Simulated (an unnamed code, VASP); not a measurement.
## KF (Carobbiite) in two plane-wave programs

One calculation is typed for both programs; each brings its own data sets and cutoff. How far apart do they land? The cell comes out of the VASP series on this material, whose earlier steps may have relaxed, scaled or displaced it; both programs get it as it stands.

Calculated with the unnamed code; plane waves, with VASP 6.6.1 beside it; relaxation of cell and atoms at PBEsol and relaxation of cell and atoms at LDA.

## 1. Starting point

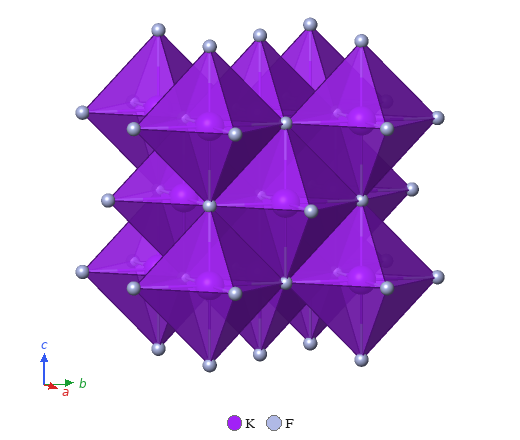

The cell as given, slightly off an axis (potassium purple, fluorine light blue). This picture shows the conventional cell, with its axes. Some periodic images of atoms are drawn too.

## 2. VASP: relaxation of cell and atoms, PBEsol

The relaxed volume is the usual yardstick between codes: its relative difference is about their pressure difference at one cell divided by the bulk modulus.

Lines of VASP's logs that name or quote its potential files are left out.

INCAR

```
SYSTEM = KF
PREC = Accurate
ENCUT = 520
EDIFF = 1E-06
NELM = 100
ISMEAR = 0
SIGMA = 0.03
LREAL = .FALSE.
ALGO = Normal
GGA = PS
NBANDS = 14
LORBIT = 11
LWAVE = .FALSE.
LCHARG = .FALSE.
KPAR = 4
IBRION = 2
NSW = 50
ISIF = 3
EDIFFG = -0.006
```

POSCAR

```
KF
1.0
    0.0000000000      2.6569358152      2.6569358152
    2.6569358152      0.0000000000      2.6569358152
    2.6569358152      2.6569358152      0.0000000000
K F
1 1
Direct
    0.0000000000      0.0000000000      0.0000000000
    0.5000000000      0.5000000000      0.5000000000
```

KPOINTS

```
Automatic mesh
0
Gamma
8 8 8
0 0 0
```

Potentials, in the order of the species: K_sv and F (PBE family, release 64).

On the command line:

```bash
$ mpirun -np 4 vasp_std
```

Numbers of over 12 decimals in the logs are rounded to 6 here.

What it wrote:

```text
[banner, memory and clock lines left out]
running    4 mpi-ranks, on    1 nodes
 distrk:  each k-point on    1 cores,    4 groups
 distr:  one band on    1 cores,    1 groups

 POSCAR found type information on POSCAR K F
 POSCAR found :  2 types and       2 ions
|                                                                             |
|               ----> ADVICE to this user running VASP <----                  |
|                                                                             |
|     You enforced a specific xc type in the INCAR file but a different       |
|     [... a line on the potential file left out ...]
|     I HOPE YOU KNOW WHAT YOU ARE DOING!                                     |
|                                                                             |

 LDA part: xc-table for (Slater+PW92), standard interpolation
 POSCAR, INCAR and KPOINTS ok, starting setup
 FFT: planning ... GRIDC
 FFT: planning ... GRID_SOFT
 FFT: planning ... GRID
 WAVECAR not read
 entering main loop
       N       E                     dE             d eps       ncg     rms          rms(c)
DAV:   1     0.111660653808E+03    0.11166E+03   -0.83772E+03   820   0.112E+03
DAV:   2    -0.500881595890E+01   -0.11667E+03   -0.10830E+03  1068   0.298E+02
DAV:   3    -0.951291775425E+01   -0.45041E+01   -0.44879E+01  1010   0.529E+01
DAV:   4    -0.964049439453E+01   -0.12758E+00   -0.12754E+00  1120   0.831E+00
DAV:   5    -0.964202736443E+01   -0.15330E-02   -0.15330E-02  1036   0.927E-01    0.591E+00
DAV:   6    -0.855858679196E+01    0.10834E+01   -0.31626E+00   872   0.151E+01    0.411E+00
DAV:   7    -0.852505825344E+01    0.33529E-01   -0.81858E-02  1018   0.244E+00    0.238E+00
DAV:   8    -0.851818622401E+01    0.68720E-02   -0.52350E-02   932   0.238E+00    0.217E-01
DAV:   9    -0.851965114745E+01   -0.14649E-02   -0.54342E-03  1000   0.621E-01    0.121E-01
DAV:  10    -0.851995895399E+01   -0.30781E-03   -0.50268E-04   986   0.198E-01    0.742E-02
DAV:  11    -0.852018508481E+01   -0.22613E-03   -0.23342E-04   830   0.113E-01    0.161E-02
DAV:  12    -0.852017961581E+01    0.54690E-05   -0.16520E-05  1042   0.375E-02    0.416E-03
DAV:  13    -0.852018096127E+01   -0.13455E-05   -0.35321E-06   868   0.161E-02    0.438E-03
DAV:  14    -0.852018072251E+01    0.23876E-06   -0.66862E-07   690   0.866E-03
   1 F= -.85201807E+01 E0= -.85201807E+01  d E =-.852018E+01
 curvature:   0.00 expect dE= 0.000E+00 dE for cont linesearch  0.000E+00
 trial: gam= 0.00000 g(F)=  0.108E-59 g(S)=  0.317E-04 ort = 0.000E+00 (trialstep = 0.100E+01)
 search vector abs. value=  0.317E-04
 bond charge predicted
       N       E                     dE             d eps       ncg     rms          rms(c)
DAV:   1    -0.852055219571E+01   -0.37123E-03   -0.65619E-03   992   0.818E-01    0.143E-01
DAV:   2    -0.852023934994E+01    0.31285E-03   -0.11531E-03   932   0.308E-01    0.372E-02
DAV:   3    -0.852020362017E+01    0.35730E-04   -0.65097E-05  1322   0.778E-02    0.258E-02
DAV:   4    -0.852019902366E+01    0.45965E-05   -0.17965E-05  1468   0.308E-02    0.209E-02
DAV:   5    -0.852020122135E+01   -0.21977E-05   -0.20155E-06  1266   0.715E-03    0.255E-03
DAV:   6    -0.852020164523E+01   -0.42388E-06   -0.13813E-07   514   0.367E-03
   2 F= -.85202016E+01 E0= -.85202016E+01  d E =-.209227E-04
 trial-energy change:   -0.000021  1 .order   -0.000023   -0.000032   -0.000014
 step:   1.7482(harm=  1.7482)  dis= 0.00000  next Energy=    -8.520208 (dE=-0.277E-04)
 reached required accuracy - stopping structural energy minimisation
```

Parts of OUTCAR (step 2):

```text
ion  position               nearest neighbor table
   1  0.000  0.000  0.000-   2 2.66   2 2.66   2 2.66   2 2.66   2 2.66   2 2.66
   2  0.500  0.500  0.500-   1 2.66   1 2.66   1 2.66   1 2.66   1 2.66   1 2.66

  LATTYP: Found a face centered cubic cell.
 ALAT       =     5.3138716304

 Subroutine GETGRP returns: Found 48 space group operations
 (whereof 48 operations were pure point group operations)

The static configuration has the point symmetry O_h .

 Found     29 irreducible k-points:

   k-points           NKPTS =     29   k-points in BZ     NKDIM =     29   number of bands    NBANDS=     14

   dimension x,y,z NGX =    28 NGY =   28 NGZ =   28
   dimension x,y,z NGXF=    56 NGYF=   56 NGZF=   56

   ENCUT  =  520.0 eV  38.22 Ry    6.18 a.u.   6.99  6.99  6.99*2*pi/ulx,y,z

   NELECT =      16.0000    total number of electrons

 k-points in reciprocal lattice and weights: Automatic mesh
   0.00000000  0.00000000  0.00000000       0.002
   0.12500000  0.00000000  0.00000000       0.016
   0.25000000  0.00000000  0.00000000       0.016
   0.37500000  0.00000000  0.00000000       0.016
   0.50000000  0.00000000  0.00000000       0.008
   0.12500000  0.12500000  0.00000000       0.012
   0.25000000  0.12500000  0.00000000       0.047
   0.37500000  0.12500000  0.00000000       0.047
   0.50000000  0.12500000  0.00000000       0.047
[...]
-0.37500000  0.50000000  0.12500000       0.023
  -0.25000000  0.50000000  0.25000000       0.012

 average (electrostatic) potential at core
       1 -35.8310       2 -77.8117

 E-fermi :  -2.6515

 k-point     1 :       0.0000    0.0000    0.0000
  band No.  band energies     occupation
    ...
      4     -12.0714      2.00000
      5     -12.0714      2.00000
      6      -2.8599      2.00000
      7      -2.8599      2.00000
      8      -2.8599      2.00000
      9       3.2617      0.00000
     10       7.8231      0.00000
     11       7.8231      0.00000
     12       7.8231      0.00000
     13       9.5232      0.00000
    ...

 k-point     2 :       0.1250    0.0000    0.0000
  band No.  band energies     occupation
    ...
      4     -12.0771      2.00000
      5     -12.0771      2.00000
      6      -3.0083      2.00000
      7      -2.9163      2.00000
      8      -2.9163      2.00000
      9       3.7055      0.00000
     10       7.5597      0.00000
     11       8.0399      0.00000
     12       8.0399      0.00000
     13       9.6754      0.00000
    ...

 k-point     3 :       0.2500    0.0000    0.0000
  band No.  band energies     occupation
    ...
      4     -12.0907      2.00000
      5     -12.0907      2.00000
      6      -3.3215      2.00000
      7      -3.0494      2.00000
      8      -3.0494      2.00000
      9       4.8045      0.00000
     10       7.2028      0.00000
     11       8.5784      0.00000
     12       8.5784      0.00000
     13      10.1455      0.00000
    ...

  Total       -0.0089510     -0.0089510     -0.0089510      0.0000000      0.0000000     -0.0000000
  in kB       -0.3828853     -0.3828853     -0.3828853      0.0000000      0.0000000     -0.0000000
  external PRESSURE =      -0.3828853 kB  Pullay stress =       0.0000000 kB

  energy-cutoff  :      520.00
  volume of cell :       37.46
      direct lattice vectors                 reciprocal lattice vectors
     0.000000000  2.655595461  2.655595461    -0.188281689  0.188281689  0.188281689
     2.655595461 -0.000000000  2.655595461     0.188281689 -0.188281689  0.188281689
     2.655595461  2.655595461 -0.000000000     0.188281689  0.188281689 -0.188281689

 POSITION                                       TOTAL-FORCE (eV/Angst)
 -----------------------------------------------------------------------------------
      2.65560     -0.00000      2.65560        -0.000000     -0.000000     -0.000000
      2.65560      2.65560      2.65560         0.000000      0.000000      0.000000
 -----------------------------------------------------------------------------------
    total drift:                                0.000000      0.000000      0.000000

  FREE ENERGIE OF THE ION-ELECTRON SYSTEM (eV)
  ---------------------------------------------------
  free  energy   TOTEN  =        -8.5202016452 eV

  energy  without entropy=       -8.5202016452  energy(sigma->0) =       -8.52020165

 reached required accuracy - stopping structural energy minimisation

 total charge
# of ion       s       p       d       tot
------------------------------------------
    1        1.957   5.579   0.035   7.571
    2        1.728   4.342   0.000   6.070
--------------------------------------------------
tot          3.686   9.921   0.035  13.641

[... 3 further parts left out ...]
```

CONTCAR:

```
KF
   1.00000000000000
     0.0000000000000000    2.6555954609302059    2.6555954609302059
     2.6555954609302059   -0.0000000000000000    2.6555954609302059
     2.6555954609302059    2.6555954609302059   -0.0000000000000000
  K               F
     1     1
Direct
     0.0000000000000000    1.0000000000000000    0.0000000000000000
     0.5000000000000000    0.5000000000000000    0.5000000000000000
```

## 3. The unnamed code: relaxation of cell and atoms, PBEsol

The unnamed code runs on its default PAW (the set named soft_2) files.

The same cell, functional, mesh and smearing now go to the unnamed code, which takes its cutoff from its data sets.

input.yaml

```yaml
crystal:
  lattice:
    - [0.0, 2.6569358152, 2.6569358152]
    - [2.6569358152, 0.0, 2.6569358152]
    - [2.6569358152, 2.6569358152, 0.0]
  atoms:
    - { symbol: K, position: [0.0, 0.0, 0.0] }
    - { symbol: F, position: [0.5, 0.5, 0.5] }
hamiltonian:
  xc: pbesol
  pseudopotentials: { kind: paw }
kpoints:
  mp_grid: { grid: [8, 8, 8] }
scf:
  occupations: { method: gaussian, width: 0.03 }
relax:
  f_tol: 0.01
  max_steps: 60
  cell: { stress_tol: 0.05 }
output:
  forces: true
  stress: true
```

On the command line:

```bash
$ dft run input.yaml --threads 4 --pin off --max-ram 9216MiB --backend cpu --events-out ev --progress --plain --runs-dir out
```

What it wrote:

```text
Engine: dft, aarch64-unknown-linux-gnu
Pseudopotentials: kind: paw
Pseudopotential: K, paw, valence charge 9, recommended cutoff 420 eV (normal), K.paw
Pseudopotential: F, paw, valence charge 7, recommended cutoff 420 eV (normal), F.paw
Functional definition: PBEsol
  exchange = pbesol_x
  correlation = pbesol_c
Crystal: 2 atoms, lattice volume = 37.512 Å³
Basis set: ecut = 420 eV, 725 PW (Γ), exchange–correlation on 54×54×54 points (8 copies of the dense FFT grid, shifted against one another)
Bands: 12, of which v1, the nominal top of the filled ones, is band 8 counted from 1 (7 counted from 0)
Symmetry: 48 space group operations
Space group: Fm-3m (ITA 225), of the structure as read, at distance tolerance 3.3e-5 Å
k-points: 29 of 512
Non-local potential: K, projectors of the file, l = 0: 3, l = 1: 2, l = 2: 2
Non-local potential: F, projectors of the file, l = 0: 2, l = 1: 2, l = 2: 1
PAW form: soft (Blöchl's): semilocal exchange-correlation on the pseudo side does not see the compensation charge
PAW frozen core: K, regenerated for the run's functional, and the local potential with it (the file was generated under x = pbe(κ = 0.804, μ = 0.219515), c = pbe(β = 0.066725))
PAW frozen core: F, regenerated for the run's functional, and the local potential with it (the file was generated under x = pbe(κ = 0.804, μ = 0.219515), c = pbe(β = 0.066725))
PAW one-centre angular grid: K, 110 points (default); XC on 64 Gauss nodes
PAW one-centre angular grid: F, 110 points (default); XC on 64 Gauss nodes
Initial density: superposition of atomic densities (neutral atoms: chi_scale 0, normalization atom), corrected by the library's trained network
Initial wavefunctions: pseudopotential atomic-orbital guess
Functional: x = pbesol(κ = 0.804, μ = 0.123457), c = pbesol(β = 0.046)
SCF iter   1: F=—  HF=-2319.113541 eV  |F-HF|=—  |Δ(HF+E_count)|=         —  Δρ=9.81e-3  dr2=2.36e-2  ethr=1.77e-3  ⟨swp⟩=5.9  Hψ=2264  notcnv=0
preconditioner: auto → none  [insulator: Δε(μ)=5.967 eV  Ē_g=17.449 eV  σ=0.030 eV  W_gap=1.00  n_scr=14 (ndim 8)  ℏωp=22.7 eV  f_vac=0.119  D(μ)=0.00/eV (n_scr^D=0)  ε∞_Penn≈2.7]
SCF iter   2: F=—  HF=-2319.107162 eV  |F-HF|=—  |Δ(HF+E_count)|=   6.38e-3  Δρ=5.11e-3  dr2=5.79e-3  ethr=1.48e-4  ⟨swp⟩=2.0  Hψ=899  notcnv=0
SCF iter   3: F=—  HF=-2319.105546 eV  |F-HF|=—  |Δ(HF+E_count)|=   1.62e-3  Δρ=8.05e-4  dr2=1.53e-4  ethr=3.62e-5  ⟨swp⟩=2.0  Hψ=654  notcnv=0
SCF iter   4: F=—  HF=-2319.105553 eV  |F-HF|=—  |Δ(HF+E_count)|=   7.42e-6  Δρ=2.55e-4  dr2=7.40e-6  ethr=9.57e-7  ⟨swp⟩=3.0  Hψ=551  notcnv=0
SCF iter   5: F=—  HF=-2319.105555 eV  |F-HF|=—  |Δ(HF+E_count)|=   1.94e-6  Δρ=5.04e-5  dr2=7.19e-7  ethr=4.62e-8  ⟨swp⟩=2.0  Hψ=551  notcnv=0
SCF iter   6: F=-2319.105555 eV  HF=-2319.105555 eV  |F-HF|=1.05e-8  |Δ(HF+E_count)|=   1.76e-7  Δρ=6.28e-6  dr2=1.25e-8  ethr=6.25e-10  ⟨swp⟩=4.0  Hψ=1015  notcnv=0
SCF 1 converged in 6 iterations: F = -2319.105555 eV  dr2 = 1.25e-8
  greatest PAW one-centre occupation: 0.987 electrons in one spin orbital (limit 2), on the K atom at site 0 (counted from 0), in its partial waves of l = 0
relax step   1: F+E_penalty+E_count = -2319.10555513 eV  Δ(F+E_penalty+E_count) = +0.000e0 eV  max|allowed force component| = 1.749e-29 eV/Å  Δτ_max = 0.0000 Å  P = -0.139 GPa  Ω = 37.512 Å³  (6 SCF iters, dr2 threshold 1.00e-7 eV, accepted)
[...]
relax step   2: F+E_penalty+E_count = -2319.10593950 eV  Δ(F+E_penalty+E_count) = -3.844e-4 eV  max|allowed force component| = 1.310e-29 eV/Å  Δτ_max = 0.0000 Å  P = +0.008 GPa  Ω = 37.363 Å³  energy of the carried Pulay correction = +3.234e-4 eV  (4 SCF iters, dr2 threshold 4.84e-8 eV, accepted)
[...]
relax step   3: F+E_penalty+E_count = -2319.10564802 eV  Δ(F+E_penalty+E_count) = +2.915e-4 eV  max|allowed force component| = 1.170e-29 eV/Å  Δτ_max = 0.0000 Å  P = -0.009 GPa  Ω = 37.363 Å³  stress off target by 8.93e-3 GPa  SCF on the basis re-selected at this cell (its energy is not comparable with the rows above)  (5 SCF iters)
basis re-selected at this cell: Δ(F+E_penalty+E_count) = +2.915e-4 eV, ΔP = -0.017 GPa vs the last step (what re-selecting the basis moved, of the pressure what is left beyond the Pulay correction that the steps carried, after the strain that the cell walked since its last selection, with what the two solves' SCF thresholds leave and, on support functions, any second-order correction that the steps lacked; it is no m [...]
SCF converged after 5 iterations
Free energy (F): -2319.105648 eV
Harris-Foulkes:  -2319.105648 eV  (|F-HF|=1.82e-11)
Internal energy: -2319.105648 eV  (E = F + TS)
E sigma→0 (E₀):  -2319.105648 eV
Fermi energy:    4.576554 eV
--- Per-component energies (eV) ---
  E_band       = -122.942622
  E_kinetic    = 461.299015
  E_local      = -1098.735086  (includes V_loc(G=0)·N_el)
  E_nonlocal   = 87.234442
  E_hartree    = 394.407383
  E_xc         = -213.274360
  E_vxc        = -266.599924  (∫ρ·V_xc dr)
  E_paw        = -955.263150  (= ΣΔE_a)
  E_vpaw       = -94.957823  (= ΣTr[D̂ρ^β])
  E_aug_tail   = 0.002027  (compensation charges beyond the density's cutoff)
  E_ewald      = -994.926246
  E_core_change = 0.150328  (= ΣΔE_core)
  E_smearing   = -0.000000  (= −TS)
  E_closure    = -0.000000  (closes the sum)
  Σ components = -2319.105648   (vs F -2319.105648, Δ=0.00e0)
--- Forces (eV/Å), atoms counted from 1 ---
  atom   1  K     -0.00000000     0.00000000     0.00000000
  atom   2  F      0.00000000    -0.00000000     0.00000000
  max |Σ_I F_I| component: 2.29e-29 eV/Å
--- Stress (GPa, compression-positive) ---
       -0.008925       0.000000      -0.000000
        0.000000      -0.008925      -0.000000
       -0.000000      -0.000000      -0.008925
  P = ⅓ Tr σ = -0.0089 GPa (-0.089 kbar)
--- Relaxed structure (2 steps of the walk, 2 accepted, 1 SCFs on fresh bases) ---
  F+E_penalty+E_count = -2319.10564802 eV   max|allowed force component| = 1.170e-29 eV/Å   (the final SCF, on the basis selected at the relaxed cell)
  cell:  # Å, volume = 37.3634 Å³
    - [0, 2.653416, 2.653416]
    - [2.653416, 0, 2.653416]
    - [2.653416, 2.653416, 0]
  atoms:
    - { symbol: K, position: [0, 0, 0] }
    - { symbol: F, position: [0.5, 0.5, 0.5] }
```

The job ended after 1.7 s (4 threads of Arm Neoverse V1, shared host; peak memory 0.29 GiB; 3.8 s of CPU time).

(Continued in part 2 of 2.)

[Lines on the potential files, build, host, timing and source positions are cut from VASP's logs without a mark.]

[Logs are printed without paths, hosts, clocks, repeated set-up lines and the standing remarks that a program may print on its own settings, such as how far it seeks lower states.]

[Hosts, paths, dates, database ids (printed as entryN), source tags and the programs' standing remarks are cut or masked in the printed files.]
